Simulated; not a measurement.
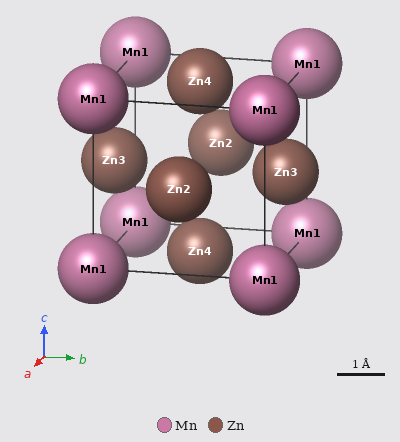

The structure as given in the input (spheres-only view of the cell of the calculation, seen slightly off an axis; atoms are numbered from 1 in the order of the input). An atom can appear more than once, as a periodic image.

**MnZn₃: single-point calculation**

MnZn₃ (4 atoms in the cell), computed with DFT r2SCAN, scalar-relativistic, plane waves, PAW, spin-polarised.

The structure derives from an entry of the Crystallography Open Database. It belongs to a series of runs on one base structure; here: the same crystal in its conventional cell. Figures and captions count atoms from 1; the log counts them from 0 in places.

Input:
```yaml
crystal:
  lattice:
    - [3.8124593204, 0.0, 0.0]
    - [0.0, 3.8124593204, 0.0]
    - [0.0, 0.0, 3.8124593204]
  atoms:
    - { symbol: Mn, position: [0.0, 0.0, 0.0], spin: 3.96 }
    - { symbol: Zn, position: [0.0, 0.5, 0.5] }
    - { symbol: Zn, position: [0.5, 0.0, 0.5] }
    - { symbol: Zn, position: [0.5, 0.5, 0.0] }
basis:
  ecutwfc: 500
kpoints:
  mp_grid: { grid: [14, 14, 14] }
hamiltonian:
  xc: r2scan
scf:
  occupations: { method: gaussian, width: 0.1 }
output:
  forces: true
  stress: true
  eigenvalues: true
  populations: true
magnetization:
  spin_polarized: true
```

Hardware: 1 thread of AMD EPYC (Zen 3), 189 GiB of memory available, shared host.

Run as:
```bash
dft run input.yaml --threads 1 --pin off --max-ram 2560MiB --backend cpu --events-out ev --progress --plain --runs-dir out
```

Log:
```
Engine: dft, x86_64-unknown-linux-gnu
Pseudopotentials: kind: paw
Pseudopotential: Mn, paw, valence charge 15, recommended cutoff 500 eV (meta_gga), Mn.paw
Pseudopotential: Zn, paw, valence charge 12, recommended cutoff 500 eV (meta_gga), Zn.paw
Functional definition: r2SCAN
  parameter k0 = 0.174
  parameter k1 = 0.065
  parameter a1 = 4.9479
  exchange = r2scan_x(k0 = k0, k1 = k1, a1 = a1)
  correlation = r2scan_c
Crystal: 4 atoms, lattice volume = 55.414 Å³
Basis set: ecut = 500 eV, 1365 PW (Γ), exchange–correlation on 120×120×120 points (64 copies of the dense FFT grid, shifted against one another)
Bands: 33, of which v1, the nominal top of the filled ones, is band 26 counted from 1 (25 counted from 0)
Symmetry: 48 space group operations
Space group: Pm-3m (ITA 221), of the structure as read, at distance tolerance 3.8e-5 Å
Magnetic group: BNS 221.92 (UNI 1594), of the structure as read, at distance tolerance 3.8e-5 Å
k-points: 120 of 2744
Non-local potential: Mn, projectors of the file, l = 0: 3, l = 1: 2, l = 2: 3, l = 3: 1
Non-local potential: Zn, projectors of the file, l = 0: 2, l = 1: 2, l = 2: 3, l = 3: 1
PAW form: soft (Blöchl's): semilocal exchange-correlation on the pseudo side does not see the compensation charge
PAW frozen core: Mn, regenerated for the run's functional (the file was generated under x = pbe(κ = 0.804, μ = 0.2195149727645171), c = pbe(β = 0.06672455060314922))
PAW frozen core: Zn, regenerated for the run's functional (the file was generated under x = pbe(κ = 0.804, μ = 0.2195149727645171), c = pbe(β = 0.06672455060314922))
PAW one-centre angular grid: Mn, 590 points (default); XC on 160 Gauss nodes
PAW one-centre angular grid: Zn, 590 points (default); XC on 261 of its mesh's 2673 points in the sphere
Initial density: superposition of atomic densities (chi_scale 0.1, normalization cell)
Starting moments: Σ|m| = 3.96 μB on 1 of 4 sites
Initial wavefunctions: pseudopotential atomic-orbital guess
Functional: x = r2scan, c = r2scan; τ floored in thin density (d = 2e-4 eV/Å³)
SCF iter   1: F=—  HF=-13880.869690 eV  |F-HF|=—  |Δ(HF+E_count)|=         —  Δρ=2.73e-2 (↑2.73e-2 ↓2.62e-2)  dr2=1.68e0  dr2_τ=7.99e-3  dr2_m=3.34e-2  M=3.542 μB ∫|m|=4.121 μB  β_m=1.00  ethr=3.10e-3  ⟨swp⟩=6.9  Hψ=32852  notcnv=0
Mixer restart at iter 1: flushing history
preconditioner: auto → Kerker (q_TF=auto, 2.691 Å⁻¹)  [metal: Δε(μ)=0.006 eV  Ē_g=10.394 eV  σ=0.100 eV  W_gap=0.03  n_scr=18 (ndim 8)  ℏωp=32.7 eV  f_vac=0.000  D(μ)=1.90/eV (n_scr^D=18)]
spin=Collinear: Kerker preconditioning applied to the charge; magnetization (m = ρ↑ − ρ↓) channel mixes plain (no charge-response kernel on spin).
SCF iter   2: F=—  HF=-13881.095388 eV  |F-HF|=—  |Δ(HF+E_count)|=   2.26e-1  Δρ=1.62e-2 (↑1.44e-2 ↓1.62e-2)  dr2=7.80e-1  dr2_τ=1.99e-3  dr2_m=1.94e-3  M=3.405 μB ∫|m|=4.213 μB  β_m=1.00  ethr=3.10e-3  ⟨swp⟩=2.6  Hψ=13144  notcnv=0  defer=530  κ⁻¹=1.0e0(r=1)
SCF iter   3: F=—  HF=-13881.371518 eV  |F-HF|=—  |Δ(HF+E_count)|=   2.76e-1  Δρ=9.93e-3 (↑8.41e-3 ↓9.93e-3)  dr2=3.22e-1  dr2_τ=4.71e-4  dr2_m=2.05e-3  M=3.282 μB ∫|m|=4.242 μB  β_m=1.00  ethr=1.53e-3  ⟨swp⟩=2.9  Hψ=11917  notcnv=0  defer=530  κ⁻¹=5.8e-2(r=2)
SCF iter   4: F=—  HF=-13881.289882 eV  |F-HF|=—  |Δ(HF+E_count)|=   8.16e-2  Δρ=5.99e-3 (↑5.63e-3 ↓5.99e-3)  dr2=6.21e-2  dr2_τ=4.02e-4  dr2_m=2.95e-4  M=3.181 μB ∫|m|=4.173 μB  β_m=1.00  ethr=6.30e-4  ⟨swp⟩=3.8  Hψ=17741  notcnv=0  defer=508  κ⁻¹=8.7e-3(r=3)
SCF iter   5: F=—  HF=-13881.311028 eV  |F-HF|=—  |Δ(HF+E_count)|=         —  Δρ=4.78e-3 (↑4.78e-3 ↓4.31e-3)  dr2=2.55e-2  dr2_τ=3.93e-4  dr2_m=1.64e-4  M=3.202 μB ∫|m|=4.118 μB  β_m=1.00  ethr=1.22e-4  ⟨swp⟩=2.5  Hψ=15782  notcnv=0  defer=505
Mixer restart at iter 5: flushing history
SCF iter   6: F=—  HF=-13881.339917 eV  |F-HF|=—  |Δ(HF+E_count)|=   2.89e-2  Δρ=4.25e-3 (↑3.61e-3 ↓4.25e-3)  dr2=1.99e-2  dr2_τ=2.85e-4  dr2_m=1.92e-4  M=3.212 μB ∫|m|=4.136 μB  β_m=1.00  ethr=5.00e-5  ⟨swp⟩=2.0  Hψ=9150  notcnv=0  defer=505  κ⁻¹=1.0e0(r=1)
SCF iter   7: F=—  HF=-13881.373073 eV  |F-HF|=—  |Δ(HF+E_count)|=   3.32e-2  Δρ=2.79e-3 (↑1.92e-3 ↓2.79e-3)  dr2=9.61e-3  dr2_τ=9.90e-5  dr2_m=1.84e-4  M=3.241 μB ∫|m|=4.160 μB  β_m=1.00  ethr=3.91e-5  ⟨swp⟩=2.1  Hψ=15242  notcnv=0  defer=505  κ⁻¹=9.9e-2(r=2)
SCF iter   8: F=—  HF=-13881.382511 eV  |F-HF|=—  |Δ(HF+E_count)|=   9.44e-3  Δρ=9.96e-4 (↑9.96e-4 ↓9.39e-4)  dr2=2.48e-3  dr2_τ=8.63e-6  dr2_m=8.19e-6  M=3.266 μB ∫|m|=4.170 μB  β_m=1.00  ethr=1.88e-5  ⟨swp⟩=2.1  Hψ=11737  notcnv=0  defer=505  κ⁻¹=6.2e-3(r=3)
SCF iter   9: F=—  HF=-13881.383911 eV  |F-HF|=—  |Δ(HF+E_count)|=   1.40e-3  Δρ=5.50e-4 (↑5.50e-4 ↓1.73e-4)  dr2=1.70e-4  dr2_τ=8.32e-7  dr2_m=3.36e-5  M=3.274 μB ∫|m|=4.178 μB  β_m=1.00  ethr=4.86e-6  ⟨swp⟩=2.0  Hψ=15454  notcnv=0  defer=501  κ⁻¹=1.5e-3(r=4)
SCF iter  10: F=—  HF=-13881.383965 eV  |F-HF|=—  |Δ(HF+E_count)|=   5.35e-5  Δρ=2.24e-4 (↑2.24e-4 ↓1.57e-4)  dr2=5.12e-5  dr2_τ=3.13e-7  dr2_m=2.95e-6  M=3.273 μB ∫|m|=4.179 μB  β_m=1.00  ethr=3.34e-7  ⟨swp⟩=2.1  Hψ=14048  notcnv=0  defer=501  κ⁻¹=1.0e-3(r=5)
SCF iter  11: F=—  HF=-13881.383992 eV  |F-HF|=—  |Δ(HF+E_count)|=   2.76e-5  Δρ=1.50e-4 (↑1.50e-4 ↓1.30e-4)  dr2=2.83e-5  dr2_τ=2.74e-7  dr2_m=1.33e-7  M=3.273 μB ∫|m|=4.180 μB  β_m=1.00  ethr=1.00e-7  ⟨swp⟩=2.0  Hψ=14043  notcnv=0  defer=501  κ⁻¹=2.3e-4(r=6)
SCF iter  12: F=—  HF=-13881.383997 eV  |F-HF|=—  |Δ(HF+E_count)|=   4.96e-6  Δρ=3.99e-5 (↑3.99e-5 ↓2.56e-5)  dr2=1.46e-6  dr2_τ=1.15e-8  dr2_m=1.91e-7  M=3.273 μB ∫|m|=4.181 μB  β_m=1.00  ethr=5.55e-8  ⟨swp⟩=2.0  Hψ=14062  notcnv=0  defer=501  κ⁻¹=1.3e-5(r=7)
SCF iter  13: F=—  HF=-13881.383999 eV  |F-HF|=—  |Δ(HF+E_count)|=   1.80e-6  Δρ=3.31e-5 (↑3.31e-5 ↓2.54e-5)  dr2=1.29e-6  dr2_τ=5.23e-9  dr2_m=1.68e-8  M=3.273 μB ∫|m|=4.180 μB  β_m=1.00  ethr=2.86e-9  ⟨swp⟩=2.0  Hψ=14074  notcnv=0  defer=501  κ⁻¹=4.0e-6(r=8)
SCF iter  14: F=—  HF=-13881.384000 eV  |F-HF|=—  |Δ(HF+E_count)|=   1.32e-6  Δρ=2.01e-5 (↑1.54e-5 ↓2.01e-5)  dr2=8.10e-7  dr2_τ=2.64e-9  dr2_m=1.34e-8  M=3.273 μB ∫|m|=4.180 μB  β_m=1.00  ethr=2.53e-9  ⟨swp⟩=2.0  Hψ=14087  notcnv=0  defer=501  κ⁻¹=3.3e-6(r=8)
SCF iter  15: F=—  HF=-13881.384001 eV  |F-HF|=—  |Δ(HF+E_count)|=   3.69e-7  Δρ=1.12e-5 (↑1.12e-5 ↓8.37e-6)  dr2=1.24e-7  dr2_τ=8.19e-10  dr2_m=3.06e-9  M=3.273 μB ∫|m|=4.180 μB  β_m=1.00  ethr=1.59e-9  ⟨swp⟩=2.0  Hψ=14070  notcnv=0  defer=501  κ⁻¹=3.5e-6(r=8)
SCF iter  16: F=-13881.384001 eV  HF=-13881.384001 eV  |F-HF|=1.67e-7  |Δ(HF+E_count)|=   1.45e-7  Δρ=4.87e-6 (↑4.87e-6 ↓4.85e-6)  dr2=2.62e-8  dr2_τ=5.11e-10  dr2_m=2.28e-10  M=3.273 μB ∫|m|=4.180 μB  ethr=1.96e-10  ⟨swp⟩=8.8  Hψ=44919  notcnv=0
SCF 1 converged in 16 iterations: F = -13881.384001 eV  dr2 = 2.62e-8
  greatest PAW one-centre occupation: 1.004 electrons in one spin orbital (limit 2), on the Mn atom at site 0 (counted from 0), in its partial waves of l = 1
```

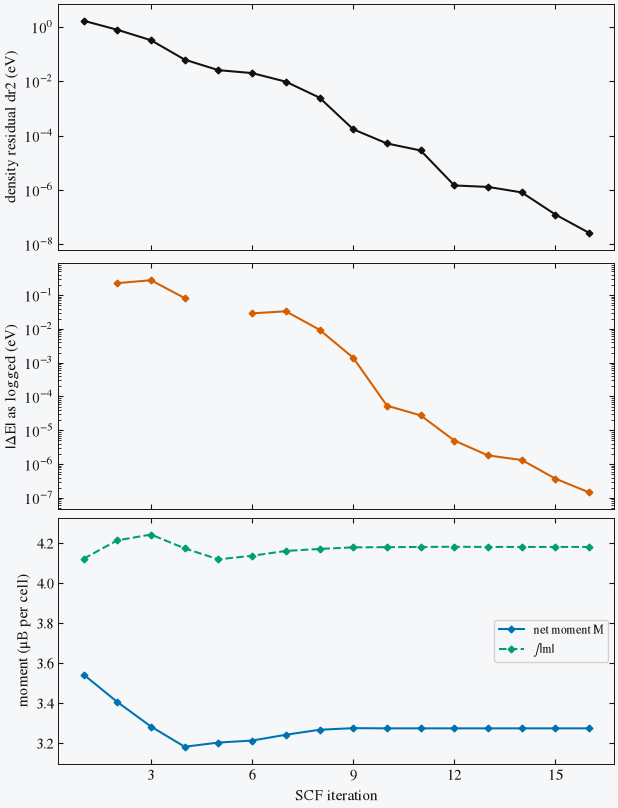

Convergence of the self-consistent field: density residual dr2, size of the energy change and magnetic moment against the SCF iteration. The residual falls at every step. The net moment goes from 3.5 to 3.3 μB per cell.

```
this state was not tested for a lower state beside it, because the mixer in use, unlike msr1, does not test its closes by its own steps (another_mixer; see scf.mixing.algorithm and scf.lower_state_search)
SCF converged after 16 iterations
Magnetization: 3.2732 μB (27.1366 up, 23.8634 down)
Absolute magnetization: 4.1728 μB (∫|ρ↑−ρ↓|, with the PAW one-centre terms)
Spin contamination: 0.4109 ħ² per cell (⟨S²⟩ above its minimum at these occupations)
Per-site moments (μB) at R_I (Å): [(3.5852589228370455, 1.1120240333617373), (-0.08139204650528516, 1.1120240333617373), (-0.08139204650528488, 1.1120240333617373), (-0.08139204650528498, 1.1120240333617373)]
Free energy (F): -13881.384001 eV
Harris-Foulkes:  -13881.384001 eV  (|F-HF|=1.67e-7)
Internal energy: -13881.374696 eV  (E = F + TS)
E sigma→0 (E₀):  -13881.379349 eV
Entropy (-TS):   -0.009305 eV (-2.326 meV/atom)
Fermi energy:    12.939263 eV
--- Per-component energies (eV) ---
  E_band       = -77.749000
  E_kinetic    = 696.250268
  E_local      = -6314.417411  (includes V_loc(G=0)·N_el)
  E_nonlocal   = 2087.349170
  E_hartree    = 2643.325777
  E_xc         = -484.193065
  E_vxc        = -327.136166  (∫ρ·V_xc dr)
  E_paw        = -6849.923623  (= ΣΔE_a)
  E_vpaw       = -1527.359430  (= ΣTr[D̂ρ^β])
  E_aug_tail   = -0.000250  (compensation charges beyond the density's cutoff)
  E_vtau       = 20.910063  (kinetic-family band-sum trace: ∫τ·v_τ [+ j·A + Jᵃ·Aᵃ] dr)
  E_ewald      = -5658.934664
  E_core_change = -0.830899  (= ΣΔE_core)
  E_smearing   = -0.009305  (= −TS)
  E_closure    = 0.000000  (closes the sum)
  Σ components = -13881.384001   (vs F -13881.384001, Δ=0.00e0)
--- Forces (eV/Å), atoms counted from 1 ---
  atom   1  Mn    -0.00000000     0.00000000    -0.00000000
  atom   2  Zn     0.00000000    -0.00000000     0.00000000
  atom   3  Zn    -0.00000000    -0.00000000     0.00000000
  atom   4  Zn     0.00000000     0.00000000     0.00000000
  max |Σ_I F_I| component: 3.63e-29 eV/Å
--- Stress (GPa, compression-positive) ---
       -0.059462      -0.000000       0.000000
        0.000000      -0.059462       0.000000
       -0.000000       0.000000      -0.059462
  P = ⅓ Tr σ = -0.0595 GPa (-0.595 kbar)
--- Band table (eV; the first three rows and the last of 240) ---
  k-point 0 ↑: bands = ["-71.6718", "-39.1584", "-39.1584", "-39.1584", "2.2939", "4.3565", "4.6246", "4.6246", "4.6246", "4.6712", "4.6712", "5.4326", "5.4326", "5.4326", "5.7433", "5.7433", "5.9759", "6.0631", "6.0631", "6.0631", "9.6317", "9.6317", "10.5140", "10.5140", "10.5140", "12.5719", "12.5719", "12.5719", "16.8297", "16.8297", "17.4842", "22.6328", "22.6328"]
  k-point 1 ↑: bands = ["-71.6718", "-39.1586", "-39.1584", "-39.1584", "2.3515", "4.3708", "4.6318", "4.6362", "4.6362", "4.6788", "4.6892", "5.4260", "5.4347", "5.4347", "5.7335", "5.7442", "5.9673", "6.0386", "6.0386", "6.0631", "9.5879", "9.6290", "10.4496", "10.4496", "10.5127", "12.1780", "12.7068", "12.7068", "16.8449", "17.0900", "17.7894", "22.3798", "22.4581"]
  k-point 2 ↑: bands = ["-71.6718", "-39.1590", "-39.1584", "-39.1584", "2.5228", "4.4123", "4.6529", "4.6707", "4.6707", "4.7004", "4.7412", "5.4068", "5.4399", "5.4399", "5.7053", "5.7463", "5.9419", "5.9691", "5.9691", "6.0631", "9.4082", "9.6212", "10.2965", "10.2965", "10.5092", "11.4008", "13.0702", "13.0702", "16.8911", "17.2858", "18.9344", "21.7698", "21.7819"]
  k-point 119 ↓: bands = ["-66.6917", "-34.2009", "-34.2009", "-34.2009", "4.4695", "4.4695", "4.4695", "4.5288", "5.1487", "5.1487", "5.1487", "5.4726", "5.4726", "5.4726", "5.6227", "5.6227", "5.9729", "5.9729", "5.9729", "9.8116", "10.3354", "10.3354", "10.3354", "10.5182", "10.5182", "10.5182", "15.2195", "15.2195", "16.1919", "16.6819", "16.6819", "16.6819", "30.3878"]
--- Löwdin populations: 4 sites ---
  site symbol       q [e]    m [muB]
     0     Mn     15.0828     3.7464
     1     Zn     11.3307    -0.0457
     2     Zn     11.3307    -0.0457
     3     Zn     11.3307    -0.0457
  spilling = 0.037744 (of n_electrons = 51.000000)
```

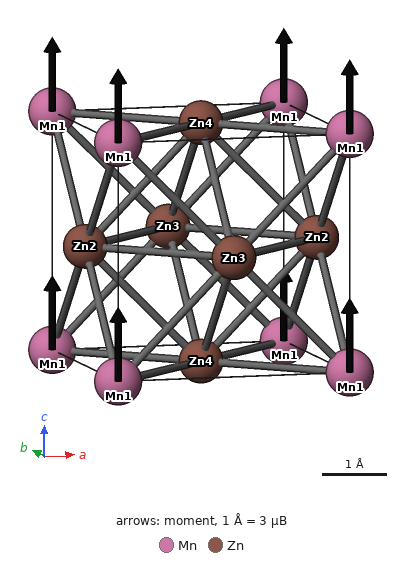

Magnetic moments of the sites as black arrows (ball-and-stick view of the cell of the calculation, seen slightly off an axis; atoms are numbered from 1 in the order of the input); small moments hardly show. The run is collinear, so the axis drawn is arbitrary. Site moments: Mn1 (3.59 μB); all 3 Zn atoms (−0.08 μB). They are counted near the atoms and needn't add up to the moment of the cell.

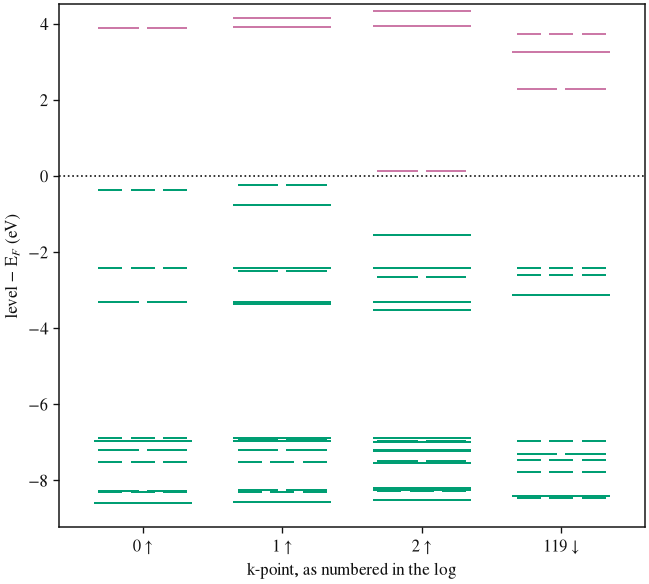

Kohn–Sham levels near the Fermi level (dotted) at the few k-points that the log prints; levels within 0.02 eV of each other stand side by side. The system is metallic on the full mesh.

Summary:

- outcome: converged
- space group (tolerance 0.01 Å): Pm-3m (221)
- electrons treated: 51
- free energy: −13881.3840 eV
- Fermi energy: 12.939 eV
- gap on the k-point mesh: none (metallic)
- net moment of the cell: 3.27 μB
- integrated absolute moment: 4.17 μB
- pressure: −0.06 GPa
- largest force (length of the vector): under 0.001 eV/Å
- wall time: 3.5 min
- peak memory: 0.8 GiB

The electronic state found may not be the lowest one. Warnings of the run: the state was not tested for a lower one.
